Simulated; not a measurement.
**EuIn15O24: single-point calculation (part 1 of 2)**

- system: EuIn15O24 (defect cell, 40 atoms in the cell)
- method: DFT PBE+U, scalar-relativistic, plane waves, PAW, Ueff = 6 eV on Eu f, spin-polarised

The structure derives from a Materials Project entry. It belongs to a series of runs on one base structure; here: search for the state of the open shells.

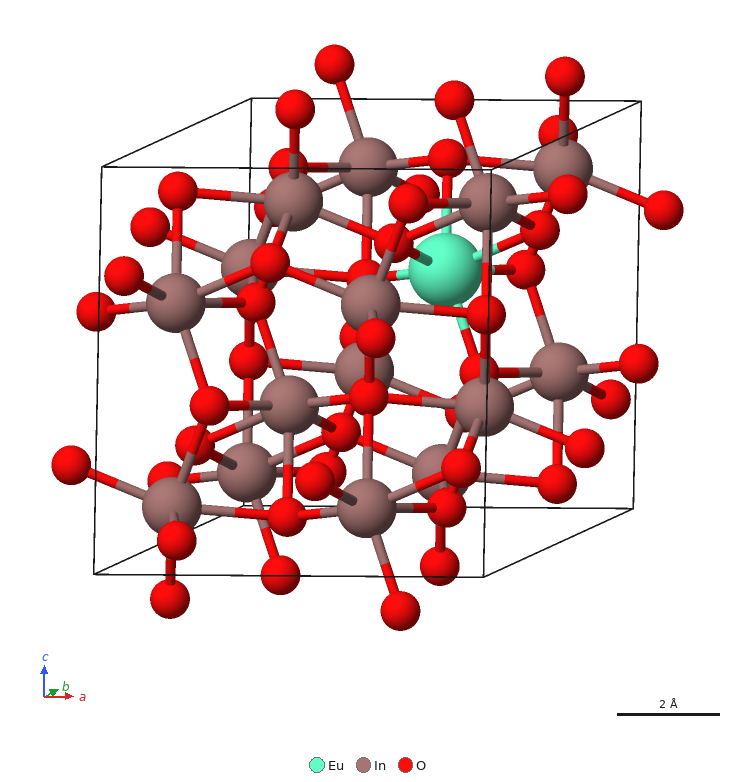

Figure 1. The structure as given in the input (ball-and-stick view of the cell of the calculation, seen slightly off an axis; bonded neighbours outside the cell are drawn too). An atom can appear more than once, as a periodic image. Near neighbours in the periodic cell (some may lie outside the picture): Eu has 6 O at 2.16 to 2.29 Å; In has 6 O at 2.16 to 2.29 Å; O has 4 In at 2.16 to 2.29 Å; O has 1 Eu at 2.16 to 2.29 Å and 3 In at 2.16 to 2.29 Å.

**The input**
```yaml
crystal:
  lattice:
    - [-5.5752347576, -3.2188632881, 4.9190318982]
    - [5.5752347576, -3.2188632881, 4.9190318982]
    - [0.0, 6.4377265762, 4.9190318982]
  atoms:
    - { symbol: Eu, position: [0.6427971166, 0.6427971166, 0.6427971166], spin: 6.0 }
    - { symbol: In, position: [0.1427971166, 0.1427971166, 0.6427971166] }
    - { symbol: In, position: [0.1427971166, 0.6427971166, 0.1427971166] }
    - { symbol: In, position: [0.6427971166, 0.1427971166, 0.1427971166] }
    - { symbol: In, position: [0.8572028834, 0.8572028834, 0.8572028834] }
    - { symbol: In, position: [0.3572028834, 0.3572028834, 0.8572028834] }
    - { symbol: In, position: [0.3572028834, 0.8572028834, 0.3572028834] }
    - { symbol: In, position: [0.8572028834, 0.3572028834, 0.3572028834] }
    - { symbol: In, position: [0.3572028834, 0.3572028834, 0.3572028834] }
    - { symbol: In, position: [0.8572028834, 0.8572028834, 0.3572028834] }
    - { symbol: In, position: [0.8572028834, 0.3572028834, 0.8572028834] }
    - { symbol: In, position: [0.3572028834, 0.8572028834, 0.8572028834] }
    - { symbol: In, position: [0.1427971166, 0.1427971166, 0.1427971166] }
    - { symbol: In, position: [0.6427971166, 0.6427971166, 0.1427971166] }
    - { symbol: In, position: [0.6427971166, 0.1427971166, 0.6427971166] }
    - { symbol: In, position: [0.1427971166, 0.6427971166, 0.6427971166] }
    - { symbol: O, position: [0.6017163983, 0.25, 0.3982836017] }
    - { symbol: O, position: [0.1017163983, 0.75, 0.3982836017] }
    - { symbol: O, position: [0.1017163983, 0.25, 0.8982836017] }
    - { symbol: O, position: [0.6017163983, 0.75, 0.8982836017] }
    - { symbol: O, position: [0.25, 0.3982836017, 0.6017163983] }
    - { symbol: O, position: [0.75, 0.8982836017, 0.6017163983] }
    - { symbol: O, position: [0.75, 0.3982836017, 0.1017163983] }
    - { symbol: O, position: [0.25, 0.8982836017, 0.1017163983] }
    - { symbol: O, position: [0.3982836017, 0.6017163983, 0.25] }
    - { symbol: O, position: [0.8982836017, 0.1017163983, 0.25] }
    - { symbol: O, position: [0.8982836017, 0.6017163983, 0.75] }
    - { symbol: O, position: [0.3982836017, 0.1017163983, 0.75] }
    - { symbol: O, position: [0.3982836017, 0.75, 0.6017163983] }
    - { symbol: O, position: [0.8982836017, 0.25, 0.6017163983] }
    - { symbol: O, position: [0.8982836017, 0.75, 0.1017163983] }
    - { symbol: O, position: [0.3982836017, 0.25, 0.1017163983] }
    - { symbol: O, position: [0.6017163983, 0.3982836017, 0.75] }
    - { symbol: O, position: [0.1017163983, 0.8982836017, 0.75] }
    - { symbol: O, position: [0.1017163983, 0.3982836017, 0.25] }
    - { symbol: O, position: [0.6017163983, 0.8982836017, 0.25] }
    - { symbol: O, position: [0.75, 0.6017163983, 0.3982836017] }
    - { symbol: O, position: [0.25, 0.1017163983, 0.3982836017] }
    - { symbol: O, position: [0.25, 0.6017163983, 0.8982836017] }
    - { symbol: O, position: [0.75, 0.1017163983, 0.8982836017] }
  host:
    lattice:
      - [2.7876173788, 1.6094316441, 4.9190318982]
      - [-2.7876173788, 1.6094316441, 4.9190318982]
      - [0.0, -3.2188632881, 4.9190318982]
    atoms:
      - { symbol: In, position: [0.6427971166, 0.6427971166, 0.6427971166] }
      - { symbol: In, position: [0.8572028834, 0.8572028834, 0.8572028834] }
      - { symbol: In, position: [0.3572028834, 0.3572028834, 0.3572028834] }
      - { symbol: In, position: [0.1427971166, 0.1427971166, 0.1427971166] }
      - { symbol: O, position: [0.0465672034, 0.75, 0.4534327966] }
      - { symbol: O, position: [0.75, 0.4534327966, 0.0465672034] }
      - { symbol: O, position: [0.4534327966, 0.0465672034, 0.75] }
      - { symbol: O, position: [0.9534327966, 0.25, 0.5465672034] }
      - { symbol: O, position: [0.5465672034, 0.9534327966, 0.25] }
      - { symbol: O, position: [0.25, 0.5465672034, 0.9534327966] }
basis:
  ecutwfc: 420
  xc_grid: 2
kpoints:
  mp_grid: { grid: [1, 1, 1], shift: [0.0, 0.0, 0.0] }
hamiltonian:
  xc: pbe
  hubbard: { sites: [{ species: Eu, l: f, u_eff: 6.0 }] }
scf:
  occupations: { method: gaussian, width: 0.02 }
output:
  forces: true
  stress: false
  eigenvalues: true
  populations: true
  hubbard: { sites: [{ species: Eu, l: f }] }
magnetization:
  spin_polarized: true
```

Launched with:
```bash
dft run input.yaml --threads 8 --pin off --max-ram 16384MiB --backend cpu --events-out ev --progress --plain --runs-dir out
```

**Log**
```
Eu: projections on atomic orbitals take those of the free atom [Kr 4d10] 4f7 5s2 5p6 5d0 6s2, of charge +0.00 (hamiltonian.pseudopotentials.projection_atoms); the dataset's partial waves leave at most 1.0e-3 of an orbital's norm unspanned inside its sphere
In: projections on atomic orbitals take those of the free atom [Kr] 4d10 5s2 5p1, of charge +0.00 (hamiltonian.pseudopotentials.projection_atoms); the dataset's partial waves leave at most 3.8e-6 of an orbital's norm unspanned inside its sphere
O: projections on atomic orbitals take those of the free atom [He] 2s2 2p4, of charge +0.00 (hamiltonian.pseudopotentials.projection_atoms); the dataset's partial waves leave at most 1.9e-8 of an orbital's norm unspanned inside its sphere
Engine: dft, aarch64-unknown-linux-gnu
Pseudopotentials: kind: paw
Pseudopotential: Eu, paw, valence charge 17, recommended cutoff 420 eV (normal), Eu.paw
Pseudopotential: In, paw, valence charge 13, recommended cutoff 420 eV (normal), In.paw
Pseudopotential: O, paw, valence charge 6, recommended cutoff 420 eV (normal), O.paw
Functional definition: PBE
  parameter kappa = 0.804
  parameter beta = 0.06672455060314922
  exchange = pbe_x(kappa = kappa, mu = beta*pi^2/3)
  correlation = pbe_c(beta = beta)
Crystal: 40 atoms, lattice volume = 529.659 Å³
Basis set: ecut = 420 eV, 10397 PW (Γ), exchange–correlation on 120×120×120 points (8 copies of the dense FFT grid, shifted against one another)
Bands: 221, of which v1, the nominal top of the filled ones, is band 178 counted from 1 (177 counted from 0)
Symmetry: 3 space group operations
Space group: R3 (ITA 146), of the structure as read, at distance tolerance 8.1e-5 Å
Magnetic group: BNS 146.10 (UNI 1240), of the structure as read, at distance tolerance 8.1e-5 Å
k-points: 1
Non-local potential: Eu, projectors of the file, l = 0: 3, l = 1: 2, l = 2: 2, l = 3: 3
Non-local potential: In, projectors of the file, l = 0: 2, l = 1: 2, l = 2: 2, l = 3: 2
Non-local potential: O, projectors of the file, l = 0: 2, l = 1: 2, l = 2: 1
PAW form: soft (Blöchl's): semilocal exchange-correlation on the pseudo side does not see the compensation charge
PAW one-centre angular grid: Eu, 590 points (default); XC on 64 Gauss nodes
PAW one-centre angular grid: In, 590 points (default); XC on 64 Gauss nodes
PAW one-centre angular grid: O, 110 points (default); XC on 64 Gauss nodes
Initial density: superposition of atomic densities (chi_scale 0.1, normalization cell, long waves kept (reshape's long-wave potential 0.52 eV rms))
Starting moments: Σ|m| = 6 μB on 1 of 40 sites
Initial wavefunctions: pseudopotential atomic-orbital guess
Functional: x = pbe(κ = 0.804, μ = 0.2195149727645171), c = pbe(β = 0.06672455060314922)
SCF iter   1: F=—  HF=-106362.685869 eV  |F-HF|=—  |Δ(HF+E_count)|=         —  Δρ=8.45e-2 (↑5.04e-2 ↓8.45e-2)  dr2=9.33e1  dr2_m=5.50e0  M=4.000 μB ∫|m|=4.564 μB  β_m=0.30  ethr=3.10e-3  ⟨swp⟩=6.0  Hψ=1846  notcnv=0  defer=7
preconditioner: auto → Resta (q_TF=auto, 2.553 Å⁻¹)  ε∞=4.4  [insulator: Δε(μ)=0.184 eV  Ē_g=16.561 eV  σ=0.020 eV  W_gap=1.00  n_scr=152 (ndim 8)  ℏωp=30.4 eV  f_vac=0.000  D(μ)=0.00/eV (n_scr^D=0)  ε∞_Penn≈4.4]
spin=Collinear: Resta preconditioning applied to the charge; magnetization (m = ρ↑ − ρ↓) channel mixes plain (no charge-response kernel on spin).
SCF iter   2: F=—  HF=-106361.033729 eV  |F-HF|=—  |Δ(HF+E_count)|=    1.65e0  Δρ=1.17e-1 (↑1.17e-1 ↓4.75e-2)  dr2=3.84e1  dr2_m=2.88e1  M=6.021 μB ∫|m|=7.617 μB  β_m=1.00  ethr=3.10e-3  ⟨swp⟩=4.5  Hψ=1001  notcnv=0  defer=69
SCF iter   3: F=—  HF=-106351.960113 eV  |F-HF|=—  |Δ(HF+E_count)|=    9.07e0  Δρ=3.45e-2 (↑3.45e-2 ↓2.30e-2)  dr2=6.97e0  dr2_m=2.02e0  M=6.000 μB ∫|m|=7.099 μB  β_m=1.00  ethr=3.10e-3  ⟨swp⟩=3.5  Hψ=1121  notcnv=0  defer=69
SCF iter   4: F=—  HF=-106356.745122 eV  |F-HF|=—  |Δ(HF+E_count)|=    4.79e0  Δρ=1.01e-1 (↑1.01e-1 ↓5.99e-3)  dr2=6.72e1  dr2_m=1.16e1  M=4.000 μB ∫|m|=4.469 μB  β_m=0.30  ethr=1.96e-3  ⟨swp⟩=4.0  Hψ=830  notcnv=0  defer=69
SCF iter   5: F=—  HF=-106351.564062 eV  |F-HF|=—  |Δ(HF+E_count)|=    5.18e0  Δρ=1.30e-2 (↑1.30e-2 ↓9.01e-3)  dr2=4.18e-1  dr2_m=4.80e-1  M=6.000 μB ∫|m|=6.502 μB  β_m=1.00  ethr=1.96e-3  ⟨swp⟩=4.5  Hψ=873  notcnv=0  defer=70
SCF iter   6: F=—  HF=-106353.724051 eV  |F-HF|=—  |Δ(HF+E_count)|=    2.16e0  Δρ=3.36e-2 (↑3.36e-2 ↓3.68e-3)  dr2=7.69e0  dr2_m=1.16e0  M=6.000 μB ∫|m|=7.470 μB  β_m=1.00  ethr=1.17e-4  ⟨swp⟩=7.0  Hψ=1076  notcnv=0  defer=69
SCF iter   7: F=—  HF=-106353.827747 eV  |F-HF|=—  |Δ(HF+E_count)|=   1.04e-1  Δρ=4.89e-3 (↑4.89e-3 ↓2.85e-3)  dr2=7.59e-2  dr2_m=5.91e-2  M=6.000 μB ∫|m|=6.516 μB  β_m=0.30  ethr=1.17e-4  ⟨swp⟩=6.0  Hψ=1180  notcnv=0  defer=69
SCF iter   8: F=—  HF=-106354.434023 eV  |F-HF|=—  |Δ(HF+E_count)|=   6.06e-1  Δρ=6.40e-3 (↑6.40e-3 ↓1.75e-3)  dr2=1.51e-1  dr2_m=6.84e-2  M=6.000 μB ∫|m|=6.355 μB  β_m=0.30  ethr=2.13e-5  ⟨swp⟩=3.0  Hψ=759  notcnv=0  defer=69
Mixer restart at iter 8: flushing history
spin-set hold released at iteration 8 (site moments contracting): the magnetisation degrees of freedom join the quasi-Newton model from the next iteration; the mixer history was flushed
SCF iter   9: F=—  HF=-106354.732324 eV  |F-HF|=—  |Δ(HF+E_count)|=   2.98e-1  Δρ=4.08e-3 (↑4.08e-3 ↓1.74e-3)  dr2=4.69e-2  dr2_m=3.60e-2  M=6.000 μB ∫|m|=6.317 μB  β_m=0.63  ethr=2.13e-5  ⟨swp⟩=3.0  Hψ=819  notcnv=0  defer=69
SCF iter  10: F=—  HF=-106355.109362 eV  |F-HF|=—  |Δ(HF+E_count)|=   3.77e-1  Δρ=2.74e-3 (↑2.74e-3 ↓6.79e-4)  dr2=4.58e-2  dr2_m=8.86e-3  M=6.000 μB ∫|m|=6.178 μB  β_m=0.58  ethr=1.32e-5  ⟨swp⟩=3.0  Hψ=760  notcnv=0  defer=69
SCF iter  11: F=—  HF=-106355.107079 eV  |F-HF|=—  |Δ(HF+E_count)|=   2.28e-3  Δρ=6.85e-4 (↑6.85e-4 ↓4.55e-4)  dr2=2.34e-3  dr2_m=1.08e-3  M=6.000 μB ∫|m|=6.162 μB  β_m=0.79  ethr=1.29e-5  ⟨swp⟩=3.5  Hψ=820  notcnv=0  defer=69
SCF iter  12: F=—  HF=-106355.108953 eV  |F-HF|=—  |Δ(HF+E_count)|=   1.87e-3  Δρ=5.40e-4 (↑5.40e-4 ↓4.39e-4)  dr2=4.22e-3  dr2_m=5.64e-5  M=6.000 μB ∫|m|=6.152 μB  β_m=0.66  ethr=6.58e-7  ⟨swp⟩=2.5  Hψ=745  notcnv=0  defer=69
SCF iter  13: F=—  HF=-106355.108324 eV  |F-HF|=—  |Δ(HF+E_count)|=   6.29e-4  Δρ=1.41e-4 (↑1.41e-4 ↓6.08e-5)  dr2=6.15e-5  dr2_m=3.33e-5  M=6.000 μB ∫|m|=6.150 μB  β_m=0.83  ethr=6.58e-7  ⟨swp⟩=2.0  Hψ=738  notcnv=0  defer=69
SCF iter  14: F=—  HF=-106355.109639 eV  |F-HF|=—  |Δ(HF+E_count)|=   1.32e-3  Δρ=1.17e-4 (↑1.17e-4 ↓7.42e-5)  dr2=9.90e-5  dr2_m=1.50e-5  M=6.000 μB ∫|m|=6.148 μB  β_m=0.91  ethr=1.73e-8  ⟨swp⟩=3.0  Hψ=796  notcnv=0  defer=69
SCF iter  15: F=—  HF=-106355.110044 eV  |F-HF|=—  |Δ(HF+E_count)|=   4.05e-4  Δρ=9.88e-5 (↑9.88e-5 ↓9.18e-5)  dr2=1.40e-4  dr2_m=5.25e-6  M=6.000 μB ∫|m|=6.147 μB  β_m=0.95  ethr=1.73e-8  ⟨swp⟩=3.0  Hψ=993  notcnv=0  defer=69
SCF iter  16: F=—  HF=-106355.110111 eV  |F-HF|=—  |Δ(HF+E_count)|=   6.69e-5  Δρ=4.11e-5 (↑3.94e-5 ↓4.11e-5)  dr2=2.38e-5  dr2_m=1.23e-6  M=6.000 μB ∫|m|=6.147 μB  β_m=0.97  ethr=1.73e-8  ⟨swp⟩=3.0  Hψ=741  notcnv=0  defer=69
SCF iter  17: F=—  HF=-106355.110129 eV  |F-HF|=—  |Δ(HF+E_count)|=   1.85e-5  Δρ=4.70e-5 (↑4.70e-5 ↓4.41e-5)  dr2=3.56e-5  dr2_m=1.47e-7  M=6.000 μB ∫|m|=6.147 μB  β_m=0.76  ethr=6.68e-9  ⟨swp⟩=2.5  Hψ=730  notcnv=0  defer=69
SCF iter  18: F=—  HF=-106355.110123 eV  |F-HF|=—  |Δ(HF+E_count)|=   6.79e-6  Δρ=7.28e-6 (↑7.28e-6 ↓5.97e-6)  dr2=8.53e-7  dr2_m=2.42e-8  M=6.000 μB ∫|m|=6.147 μB  β_m=0.86  ethr=6.68e-9  ⟨swp⟩=2.0  Hψ=729  notcnv=0  defer=69
SCF iter  19: F=—  HF=-106355.110123 eV  |F-HF|=—  |Δ(HF+E_count)|=   4.92e-7  Δρ=5.33e-6 (↑5.21e-6 ↓5.33e-6)  dr2=5.22e-7  dr2_m=3.33e-9  M=6.000 μB ∫|m|=6.147 μB  β_m=0.85  ethr=2.40e-10  ⟨swp⟩=2.0  Hψ=729  notcnv=0  defer=69
SCF iter  20: F=-106355.110123 eV  HF=-106355.110123 eV  |F-HF|=7.25e-9  |Δ(HF+E_count)|=   1.38e-7  Δρ=2.13e-6 (↑2.13e-6 ↓1.29e-6)  dr2=6.70e-8  dr2_m=2.40e-9  M=6.000 μB ∫|m|=6.147 μB  ethr=2.81e-11  ⟨swp⟩=12.5  Hψ=2624  notcnv=0
SCF 1 converged in 20 iterations: F = -106355.110123 eV  dr2 = 6.70e-8
  greatest PAW one-centre occupation: 1.000 electrons in one spin orbital (limit 2), on the Eu atom at site 0 (counted from 0), in its partial waves of l = 0
Symmetry: 1 space group operations
Initial density: read from a saved state, or passed on in memory by an earlier SCF of this step, an earlier step, the calling program or the single point that the run made first
Starting moments: Σ|m| = 6 μB on 1 of 40 sites; this step starts from the density that it was given
iter 1 solved again at ethr=2.70e-11 eV; its pass at ethr=2.81e-7 eV (dr2=9.62e-8 eV) is discarded
SCF iter   1: F=—  HF=-106355.110123 eV  |F-HF|=—  |Δ(HF+E_count)|=         —  Δρ=2.13e-6 (↑2.13e-6 ↓1.29e-6)  dr2=6.72e-8  dr2_m=2.41e-9  M=6.000 μB ∫|m|=6.147 μB  ethr=2.70e-11  ⟨swp⟩=1.0  Hψ=4701  notcnv=0
preconditioner: auto → Resta (q_TF=auto, 2.553 Å⁻¹)  ε∞=4.7  [insulator: Δε(μ)=1.200 eV  Ē_g=15.752 eV  σ=0.020 eV  W_gap=1.00  n_scr=152 (ndim 8)  ℏωp=30.4 eV  f_vac=0.025  D(μ)=0.00/eV (n_scr^D=0)  ε∞_Penn≈4.7]
spin=Collinear: Resta preconditioning applied to the charge; magnetization (m = ρ↑ − ρ↓) channel mixes plain (no charge-response kernel on spin).
SCF iter   2: F=—  HF=-106355.110088 eV  |F-HF|=—  |Δ(HF+E_count)|=   3.53e-5  Δρ=1.12e-5 (↑8.85e-6 ↓1.12e-5)  dr2=1.35e-6  dr2_m=5.52e-8  M=6.000 μB ∫|m|=6.147 μB  ethr=2.81e-7  ⟨swp⟩=1.0  Hψ=1206  notcnv=0
SCF iter   3: F=-106355.110124 eV  HF=-106355.110124 eV  |F-HF|=2.04e-8  |Δ(HF+E_count)|=   3.64e-5  Δρ=9.17e-7 (↑9.13e-7 ↓9.17e-7)  dr2=2.57e-8  dr2_m=6.55e-10  M=6.000 μB ∫|m|=6.147 μB  ethr=2.81e-11  ⟨swp⟩=2.5  Hψ=1371  notcnv=0
an SCF along what the orbitals of the run's state read of its open shells (or to have them read: on a GPU, or by another smearing), with 2 of the crystal's symmetry operations given up, reached no lower state that the run goes on to. This is no proof of a minimum
SCF converged after 20 iterations
Magnetization: 6.0000 μB (181.0000 up, 175.0000 down)
Absolute magnetization: 6.1478 μB (∫|ρ↑−ρ↓|, with the PAW one-centre terms)
Spin contamination: 0.0133 ħ² per cell (⟨S²⟩ above its minimum at these occupations)
Per-site moments (μB) at R_I (Å): [(5.777341021664694, 0.8891911654232068), (-7.038302469117217e-5, 0.8891911654232068), (-7.038302469094094e-5, 0.8891911654232068), (-7.038302469098468e-5, 0.8891911654232065), (-0.00013625278242364634, 0.8891911654232068), (-4.1295714455873285e-5, 0.8891911654232064), (-4.1295714455948345e-5, 0.8891911654232064), (-4.129571445606321e-5, 0.8891911654232064), (-8.187331034336495e-5, 0.8891911654232065), (0.00013790584253420648, 0.8891911654232064), (0.00013790584253436106, 0.8891911654232065), (0.00013790584253434287, 0.889191165423207), (-6.073805330357973e-5, 0.8891911654232068), (-7.026212602410365e-5, 0.8891911654232064), (-7.02621260247874e-5, 0.8891911654232068), (-7.026212602474844e-5, 0.8891911654232064), (0.0002515245720028479, 0.8891911654232068), (-0.0005381686831778895, 0.8891911654232065), (-1.6200628097785663e-5, 0.8891911654232068), (-0.006436956291903655, 0.8891911654232064), (0.0002515245720029117, 0.8891911654232065), (-0.006436956291903786, 0.8891911654232064), (-0.0005381686831777391, 0.8891911654232068), (-1.6200628097953657e-5, 0.8891911654232068), (0.0002515245720028421, 0.8891911654232068), (-1.6200628098164175e-5, 0.8891911654232068), (-0.006436956291903789, 0.8891911654232064), (-0.0005381686831777316, 0.8891911654232068), (-0.010668652347841718, 0.8891911654232064), (0.0001492853889335072, 0.8891911654232064), (-0.0008155043038931811, 0.8891911654232068), (-0.0001063688676811687, 0.889191165423207), (-0.01066865234784111, 0.8891911654232064), (-0.0008155043038934338, 0.8891911654232068), (-0.00010636886768121644, 0.889191165423207), (0.0001492853889334471, 0.8891911654232064), (-0.010668652347841263, 0.8891911654232065), (-0.00010636886768109866, 0.889191165423207), (0.0001492853889336167, 0.8891911654232068), (-0.0008155043038934404, 0.8891911654232065)]
Free energy (F): -106355.110123 eV
Harris-Foulkes:  -106355.110123 eV  (|F-HF|=7.25e-9)
Internal energy: -106355.110123 eV  (E = F + TS)
E sigma→0 (E₀):  -106355.110123 eV
Fermi energy:    9.179411 eV
--- Per-component energies (eV) ---
  E_band       = -21.534727
  E_kinetic    = 8250.511449
  E_local      = -24780.368329  (includes V_loc(G=0)·N_el)
  E_nonlocal   = 7146.838629
  E_hartree    = 9523.935045
  E_xc         = -5162.612021
  E_vxc        = -3938.746712  (∫ρ·V_xc dr)
  E_hubbard    = 0.498067  (on-site DFT+U / exact-exchange correction)
  E_vhub       = -17.368496  (the Hubbard potential's part of the band-sum identity)
  E_paw        = -72570.273643  (= ΣΔE_a)
  E_vpaw       = -5730.351487  (= ΣTr[D̂ρ^β])
  E_aug_tail   = 0.058416  (compensation charges beyond the density's cutoff)
  E_ewald      = -28763.697737
  E_smearing   = -0.000000  (= −TS)
  E_closure    = 0.000000  (closes the sum)
  Σ components = -106355.110123   (vs F -106355.110123, Δ=0.00e0)
```

Timing: the PBE+U single point behind this (40 atoms in its input) needed 25 s on 8 threads of Arm Neoverse V1, with a peak memory of 1.2 GiB. The machine was shared with other jobs. The program was a development build.
